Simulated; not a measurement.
# Optical response of MoTe₂

MoTe₂ (space group P6₃/mmc, No. 194); a = 3.494 Å and c = 14.007 Å. The program computed the response with PBEsol, for independent particles, on a mesh of 9 × 9 × 2 k-points with the bands interpolated in between, with Gaussian lines of 0.17 eV full width.

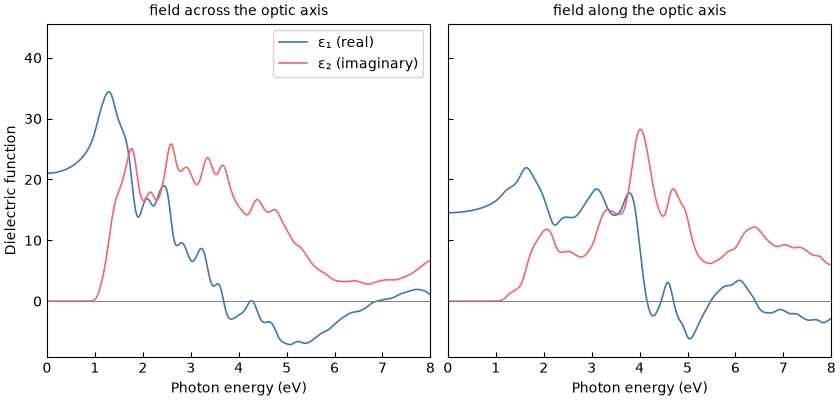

With the ions held still, the dielectric constant at zero frequency is 21.02 with the field across the optic axis; its root, 4.58, is the refractive index between the lattice vibrations and the gap. ε₂ is largest at 2.6 eV (25.8) and almost as large at 1.8 eV, with further clear peaks at 3.4 and 4.4 eV. ε₁ first turns negative at 3.7 eV. With the field along the optic axis, ε₁ starts from 14.53 (an index of 3.81). ε₂ is largest at 4.0 eV, where it reaches 28.2, with further clear peaks at 2.1, 4.7 and 6.4 eV. ε₁ first turns negative at 4.2 eV. The smallest vertical gap is 1.09 eV; what little ε₂ shows below it comes from the line width.

Local fields are left out. The smallest gap of all, 0.79 eV, is indirect; the weak absorption that sets in there needs phonons and is missing here. PBEsol as a rule gives too small a gap, while the missing spin–orbit coupling, sizeable for Te, as a rule widens it.

Cost of the run (SCF, optical response and bands, PBEsol, Te2Mo, 6 atoms, k-mesh 7×7×2, cutoff 420 eV, dense mesh 9×9×2): 3 min of wall time on 4 threads of Intel Xeon at 2.50GHz (Skylake/Cascade Lake), shared host.
